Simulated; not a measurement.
# Atoms in MgTe

MgTe, cubic, space group F4̄3m (No. 216); a = 6.412 Å. The picture shows the structure after relaxing cell and atoms with PBE with D3(BJ) dispersion.

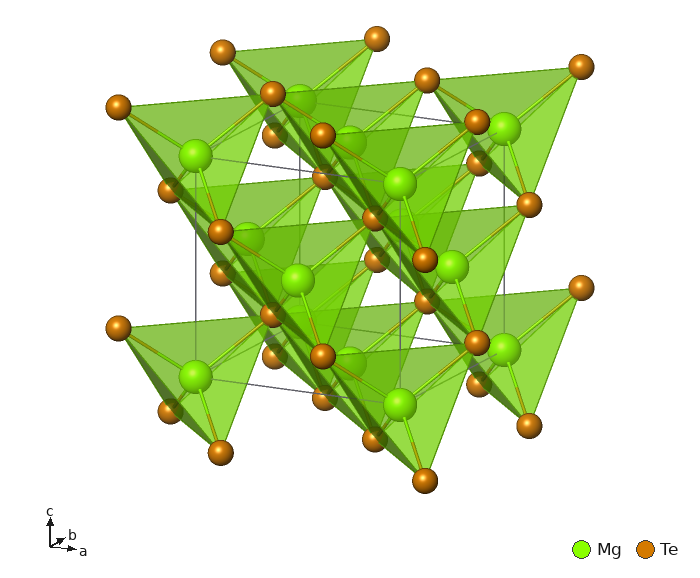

The Mg atoms sit inside the shaded polyhedra. The frame is the conventional cell. Atoms beyond the cell are drawn where they complete the neighbours of those inside.

Around each Mg lie four Te, at the corners of a regular tetrahedron, 2.78 Å away. The MgTe₄ tetrahedra share corners with one another. Each Te is bound to four Mg. Taken together, the bonds run through the whole crystal in three dimensions.

With 4 formula units in a cell of 263.6 Å³ the density is 3.83 g/cm³. This is not the usual form of MgTe, which has the space group P6₃mc.

The run (cell relaxation, PBE+D3(BJ), MgTe, 2 atoms, k-mesh 8×8×8, cutoff 420 eV) took 1.9 s on 4 threads of Arm Neoverse V2, shared host.
